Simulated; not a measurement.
# Single-point calculation of LiCu$_{2}$P$_{2}$

LiCu$_{2}$P$_{2}$ (5 atoms in the cell), computed with DFT PBEsol, scalar-relativistic, plane waves, PAW, no spin polarisation.

The structure derives from an entry of the Crystallography Open Database. Figures and captions count atoms from 1; the log counts them from 0 in places.

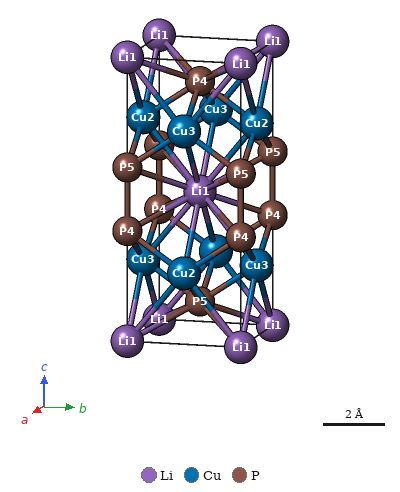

Fig. 1: The structure as given in the input (ball-and-stick view of the cell 2 times as large as that of the calculation, set on its symmetry axes, seen slightly off an axis; atoms are numbered from 1 in the order of the input). An atom can appear more than once, as a periodic image.

Input
```yaml
crystal:
  lattice:
    - [-1.9435, 1.9435, 4.775]
    - [1.9435, -1.9435, 4.775]
    - [1.9435, 1.9435, -4.775]
  atoms:
    - { symbol: Li, position: [0.0, 0.0, 0.0] }
    - { symbol: Cu, position: [0.75, 0.25, 0.5] }
    - { symbol: Cu, position: [0.25, 0.75, 0.5] }
    - { symbol: P, position: [0.388, 0.388, 0.0] }
    - { symbol: P, position: [0.612, 0.612, 0.0] }
basis:
  ecutwfc: 420
kpoints:
  mp_grid: { grid: [6, 6, 6] }
hamiltonian:
  xc: pbesol
scf:
  occupations: { method: gaussian, width: 0.1 }
output:
  forces: true
  stress: true
  eigenvalues: true
```

Hardware: 1 thread of Arm Neoverse V1, 24 GiB of memory available, shared host.

Run as:
```bash
dft run input.yaml --threads 1 --pin off --max-ram 2560MiB --backend cpu --events-out ev --progress --plain --runs-dir out
```

Output
```
basis.fft_grid_basis auto: the FFT boxes are laid along the combinations [[1, 0, 1], [0, 1, 1], [0, 0, 1]] of the cell's own vectors, 3.887, 3.887 and 5.510 Å long. The dense box has 27×27×40 points. Along the cell's own vectors, as sized, it would have 40×40×40, 2.19 times as many. Of the 16 symmetry operations that the crystal satisfies within crystal.symmetry.tolerance (time reversal apart; of a slab, those that keep its plane) the dense box along the cell's own vectors carries 16, and the one as laid loses 12 of those. basis.fft_grid_basis: typed keeps the cell's own vectors: state it where this run's energies or levels are differenced outside the engine with another run's, or held beside a run that keeps those vectors.
Engine: dft, aarch64-unknown-linux-gnu
Pseudopotentials: kind: paw
Pseudopotential: Li, paw, valence charge 3, recommended cutoff 420 eV (normal), Li.paw
Pseudopotential: Cu, paw, valence charge 19, recommended cutoff 420 eV (normal), Cu.paw
Pseudopotential: P, paw, valence charge 5, recommended cutoff 420 eV (normal), P.paw
Functional definition: PBEsol
  exchange = pbesol_x
  correlation = pbesol_c
Crystal: 5 atoms, lattice volume = 72.144 Å³
Basis set: ecut = 420 eV, 1387 PW (Γ), FFT grids on a1+a3, a2+a3, a3, exchange–correlation on 54×54×80 points (8 copies of the dense FFT grid, shifted against one another)
Bands: 31, of which v1, the nominal top of the filled ones, is band 26 counted from 1 (25 counted from 0)
Symmetry: 16 space group operations
Space group: I4/mmm (ITA 139), of the structure as read, at distance tolerance 4.2e-5 Å
k-points: 30 of 216
Non-local potential: Li, projectors of the file, l = 0: 3, l = 1: 2, l = 2: 1
Non-local potential: Cu, projectors of the file, l = 0: 3, l = 1: 2, l = 2: 3, l = 3: 1
Non-local potential: P, projectors of the file, l = 0: 2, l = 1: 2, l = 2: 2
PAW form: soft (Blöchl's): semilocal exchange-correlation on the pseudo side does not see the compensation charge
PAW frozen core: Cu, regenerated for the run's functional, and the local potential with it (the file was generated under x = pbe(κ = 0.804, μ = 0.2195149727645171), c = pbe(β = 0.06672455060314922))
PAW frozen core: P, regenerated for the run's functional, and the local potential with it (the file was generated under x = pbe(κ = 0.804, μ = 0.2195149727645171), c = pbe(β = 0.06672455060314922))
PAW one-centre angular grid: Li, 110 points (default); XC on 64 Gauss nodes
PAW one-centre angular grid: Cu, 590 points (default); XC on 64 Gauss nodes
PAW one-centre angular grid: P, 110 points (default); XC on 64 Gauss nodes
Initial density: superposition of atomic densities (neutral atoms: chi_scale 0, normalization atom), corrected by the library's trained network
Initial wavefunctions: pseudopotential atomic-orbital guess
Functional: x = pbesol(κ = 0.804, μ = 0.12345679012345678), c = pbesol(β = 0.046)
SCF iter   1: F=—  HF=-14862.402206 eV  |F-HF|=—  |Δ(HF+E_count)|=         —  Δρ=9.85e-3  dr2=4.31e-2  ethr=1.77e-3  ⟨swp⟩=6.4  Hψ=4117  notcnv=0
preconditioner: auto → Resta (q_TF=auto, 2.575 Å⁻¹)  ε∞=10.6  [insulator: Δε(μ)=0.128 eV  Ē_g=8.116 eV  σ=0.100 eV  W_gap=0.63  n_scr=22 (ndim 8)  ℏωp=25.1 eV  f_vac=0.000  D(μ)=0.82/eV (n_scr^D=2)  ε∞_Penn≈10.6]
SCF iter   2: F=—  HF=-14862.391423 eV  |F-HF|=—  |Δ(HF+E_count)|=   1.08e-2  Δρ=1.97e-3  dr2=5.70e-3  ethr=8.45e-5  ⟨swp⟩=2.1  Hψ=1748  notcnv=0  defer=15
SCF iter   3: F=—  HF=-14862.390197 eV  |F-HF|=—  |Δ(HF+E_count)|=   1.23e-3  Δρ=1.56e-3  dr2=2.31e-3  ethr=1.12e-5  ⟨swp⟩=2.3  Hψ=1258  notcnv=0  defer=1
automatic band count: iteration 3 solves 30 bands in place of 31: the levels show a gap, and the empty bands left out lie too high to hold charge; the band table lists the bands solved (type scf.n_extra_bands for more)
SCF iter   4: F=—  HF=-14862.389609 eV  |F-HF|=—  |Δ(HF+E_count)|=   5.88e-4  Δρ=3.29e-4  dr2=8.75e-5  ethr=4.52e-6  ⟨swp⟩=2.0  Hψ=1363  notcnv=0  defer=1
SCF iter   5: F=—  HF=-14862.389617 eV  |F-HF|=—  |Δ(HF+E_count)|=   7.95e-6  Δρ=1.02e-4  dr2=1.07e-5  ethr=1.72e-7  ⟨swp⟩=2.0  Hψ=1370  notcnv=0  defer=1
SCF iter   6: F=—  HF=-14862.389615 eV  |F-HF|=—  |Δ(HF+E_count)|=   1.93e-6  Δρ=3.21e-5  dr2=1.30e-6  ethr=2.10e-8  ⟨swp⟩=2.0  Hψ=1340  notcnv=0  defer=1
SCF iter   7: F=—  HF=-14862.389615 eV  |F-HF|=—  |Δ(HF+E_count)|=   1.59e-7  Δρ=2.51e-5  dr2=4.08e-7  ethr=2.54e-9  ⟨swp⟩=2.4  Hψ=1577  notcnv=0  defer=1
SCF iter   8: F=-14862.389615 eV  HF=-14862.389615 eV  |F-HF|=3.38e-9  |Δ(HF+E_count)|=   1.11e-7  Δρ=4.20e-6  dr2=1.03e-8  ethr=1.96e-10  ⟨swp⟩=5.4  Hψ=4318  notcnv=0
SCF 1 converged in 8 iterations: F = -14862.389615 eV  dr2 = 1.03e-8
  greatest PAW one-centre occupation: 1.000 electrons in one spin orbital (limit 2), on the Cu atom at site 2 (counted from 0), in its partial waves of l = 0
```

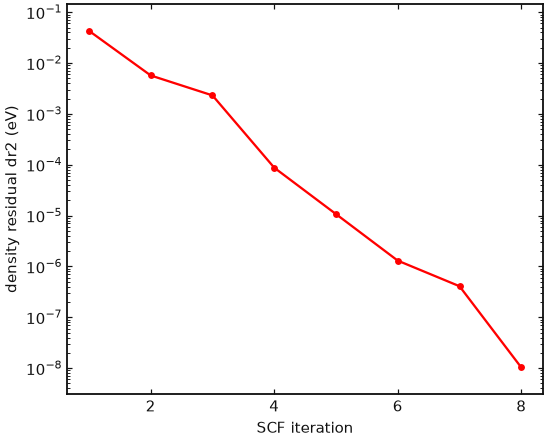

Fig. 2: Convergence of the self-consistent field: density residual dr2 against the SCF iteration. The residual falls at every step.

```
SCF converged after 8 iterations
Free energy (F): -14862.389615 eV
Harris-Foulkes:  -14862.389615 eV  (|F-HF|=3.38e-9)
Internal energy: -14862.385343 eV  (E = F + TS)
E sigma→0 (E₀):  -14862.387479 eV
Entropy (-TS):   -0.004272 eV (-0.854 meV/atom)
Fermi energy:    10.173191 eV
--- Per-component energies (eV) ---
  E_band       = -1018.552989
  E_kinetic    = 764.082663
  E_local      = -11949.314240  (includes V_loc(G=0)·N_el)
  E_nonlocal   = 818.360912
  E_hartree    = 5321.674201
  E_xc         = -312.191497
  E_vxc        = -367.965006  (∫ρ·V_xc dr)
  E_paw        = -4381.095715  (= ΣΔE_a)
  E_vpaw       = -927.058150  (= ΣTr[D̂ρ^β])
  E_aug_tail   = 0.000609  (compensation charges beyond the density's cutoff)
  E_ewald      = -5124.406872
  E_core_change = 0.504597  (= ΣΔE_core)
  E_smearing   = -0.004272  (= −TS)
  E_closure    = 0.000000  (closes the sum)
  Σ components = -14862.389615   (vs F -14862.389615, Δ=0.00e0)
--- Forces (eV/Å), atoms counted from 1 ---
  atom   1  Li    -0.00000000     0.00000000     0.00000000
  atom   2  Cu    -0.00000000     0.00000000     0.00000000
  atom   3  Cu    -0.00000000     0.00000000     0.00000000
  atom   4  P      0.00000000    -0.00000000    -0.55099403
  atom   5  P      0.00000000    -0.00000000     0.55099403
  max |Σ_I F_I| component: 1.04e-17 eV/Å
--- Stress (GPa, compression-positive) ---
       -3.845555       0.000000       0.000000
        0.000000      -3.845555       0.000000
        0.000000      -0.000000      -3.830900
  P = ⅓ Tr σ = -3.8407 GPa (-38.407 kbar)
--- Band table (eV; the first three rows and the last of 30) ---
  k-point 0: bands = ["-102.6791", "-102.6759", "-60.2147", "-60.2147", "-60.2080", "-60.2039", "-60.1924", "-60.1924", "-36.0284", "-3.4653", "0.7264", "2.8296", "5.2475", "5.2475", "5.9545", "6.0321", "6.6099", "6.6099", "6.9193", "7.0639", "7.3095", "7.7813", "8.6608", "8.6608", "9.4586", "9.4586", "12.6838", "12.7434", "13.1716", "13.5843"]
  k-point 1: bands = ["-102.6787", "-102.6763", "-60.2152", "-60.2086", "-60.2075", "-60.2044", "-60.1985", "-60.1919", "-36.0282", "-3.1940", "0.7361", "3.0602", "4.9450", "5.2734", "6.1033", "6.1195", "6.1549", "6.8315", "6.8479", "7.0022", "7.1564", "7.2176", "7.9179", "8.5284", "8.5504", "9.1911", "13.9099", "13.9580", "14.7150", "14.7906"]
  k-point 2: bands = ["-102.6779", "-102.6772", "-60.2163", "-60.2107", "-60.2065", "-60.2055", "-60.1965", "-60.1910", "-36.0279", "-2.5717", "0.7297", "3.4429", "4.6844", "4.9661", "5.2430", "6.2327", "6.3424", "6.5815", "6.7915", "6.9571", "6.9882", "7.1049", "7.5424", "7.8514", "8.4144", "8.4975", "12.7481", "12.9556", "14.2620", "16.6554"]
  k-point 29: bands = ["-102.6791", "-102.6760", "-60.2147", "-60.2147", "-60.2080", "-60.2039", "-60.1924", "-60.1924", "-36.0284", "-2.6720", "-1.4304", "4.2619", "5.7211", "5.7211", "5.9618", "6.0041", "6.0041", "6.1592", "6.9367", "7.3123", "7.6509", "7.6509", "7.7813", "8.6674", "11.5991", "11.7871", "12.2418", "12.2418", "12.2509", "14.4551"]
```

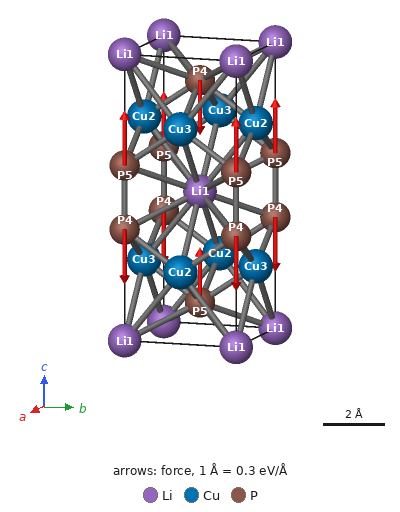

Fig. 3: Forces on the atoms as red arrows (ball-and-stick view of the cell 2 times as large as that of the calculation, set on its symmetry axes, seen slightly off an axis; atoms are numbered from 1 in the order of the input). The largest act on P4, P5 (0.55 eV/Å). The geometry is not a stationary point of this energy.

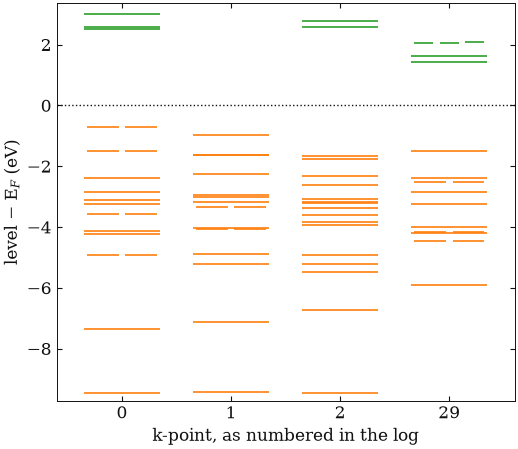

Fig. 4: Kohn–Sham levels near the Fermi level (dotted) at the few k-points that the log prints; levels within 0.02 eV of each other stand side by side. The system is metallic on the full mesh.

Results in brief

| quantity | value |
| --- | --- |
| outcome | converged |
| space group (tolerance 0.01 Å) | I4/mmm (139) |
| electrons treated | 51 |
| free energy | −14862.3896 eV |
| Fermi energy | 10.173 eV |
| gap on the k-point mesh | none (metallic) |
| pressure | −3.84 GPa |
| largest force (length of the vector) | 0.551 eV/Å |
| wall time | 5.3 s |
| peak memory | 0.35 GiB |
